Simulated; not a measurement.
## CsSnI3, mode at q = (-0.5, -0.5, -0.5) of 20.4i cm⁻¹, pattern of space group no. 167: energy from the parent against largest atomic shift, fitted and tested on a withheld row

The database entry behind the starting cell lists a temperature of 500 K, so it need not match the best structure at ambient conditions.

System: CsSnI3, mode at q = (-0.5, -0.5, -0.5) of 20.4i cm⁻¹, pattern of space group no. 167, 2 Cs, 2 Sn and 6 I in the cell. Cell as run: a = 8.678, b = 8.678, c = 8.678 Å, angles 90.0, 60.0, 60.0°, 10 atoms. From the study “CsSnI3 (Pm-3m): a soft mode frozen in”.

Method: DFT PBEsol, scalar-relativistic, plane waves, PAW; PAW set soft_1. Settings shared by all rows: cutoff 420 eV, 6×6×6 k-mesh. Each path keeps the symmetry of its pattern, so a lower phase may lie along a pattern not tried. Spin-orbit coupling is left out, which can matter for the heavy elements here.

Computed values, one withheld:

```csv
largest atomic shift (Å),energy from the parent (meV/atom)
0,0.000
0.04,-0.081
0.08,?
0.14,-0.947
0.22,-2.142
0.32,-3.749
0.45,-4.517
0.6,0.222
```

What energy from the parent should the row at largest atomic shift = 0.08 Å hold? Fit a suitable law to the other rows.

**Law.** Measured from the parent, where it is zero, the energy is expanded in even powers of the amplitude, as for a mode whose two signs are alike. In symbols, E = c2 u² + c4 u⁴ + c6 u⁶, with energy from the parent in meV/atom.

**Fit.** Least squares on 6 rows gives c2 = -51.0449, c4 = 139.889 and c6 = 10.0424.

| largest atomic shift (Å) | computed | fit | computed − fit |
| --- | --- | --- | --- |
| 0.04 | -0.081 | -0.0813 | 0.0003 |
| 0.14 | -0.947 | -0.9467 | -0.0003 |
| 0.22 | -2.142 | -2.1417 | -0.0003 |
| 0.32 | -3.749 | -3.7494 | 0.0004 |
| 0.45 | -4.517 | -4.5169 | -0.0001 |
| 0.6 | 0.222 | 0.2220 | 0.0000 |

The quadratic term is negative, so the parent is unstable along this mode; the fit's minimum lies at u = 0.423 Å, 4.6 meV/atom down.

**Prediction.** At largest atomic shift = 0.08 Å the law predicts -0.3210 meV/atom. The computed value is -0.321 meV/atom, within one unit of its last digit of the prediction. The row lies between fitted rows, so this is an interpolation. The miss is of the size of the rounding of the printed values.

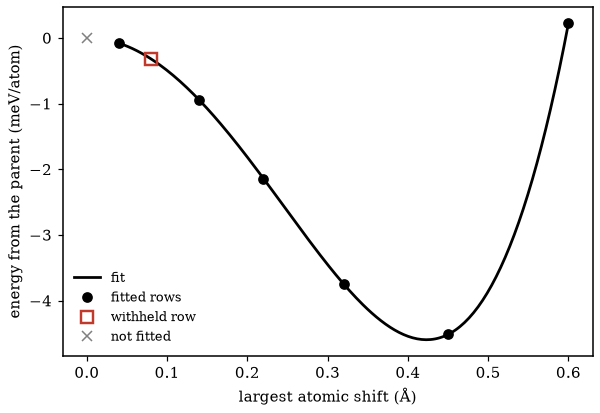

The rows, the fitted law and the withheld row.

Wall times in the study that this comes from, which may hold more runs than are used here (PBEsol, CsSnI3, cutoff 420 eV), all on 4 threads of Arm Neoverse V2, shared host:

| run | atoms | k-mesh | q-mesh | runs | wall time |
| --- | --- | --- | --- | --- | --- |
| SCF | 5 | 4×4×4 | – | 1 | 2 s |
| cell relaxation | 5 | 6×6×6 | – | 2 | 14 to 16 s each |
| DFPT phonons | 5 | 6×6×6 | – | 1 | 91 s |
| DFPT phonons | 5 | 6×6×6 | 2×2×2 | 3 | 7.6 to 8.7 min each |
| SCF | 5 | 6×6×6 | – | 2 | 3.7 to 4.5 s each |
| SCF | 10 | 6×4×4 | – | 8 | 16 to 23 s each |
| cell relaxation | 10 | 6×4×4 | – | 1 | 1.9 min |
| cell relaxation | 10 | 4×4×6 | – | 1 | 43 s |
| DFPT phonons | 10 | 4×4×6 | – | 1 | 19 min |
| SCF | 10 | 6×6×6 | – | 16 | 8.8 to 20 s each |
| cell relaxation | 10 | 6×6×6 | – | 2 | 42 s to 2.2 min each |

[Logs are printed without paths, hosts, clocks, repeated set-up lines and the standing remarks that a program may print on its own settings, such as how far it seeks lower states.]

[Hosts, paths, dates, database ids (printed as entryN), source tags and the programs' standing remarks are cut or masked in the printed files.]
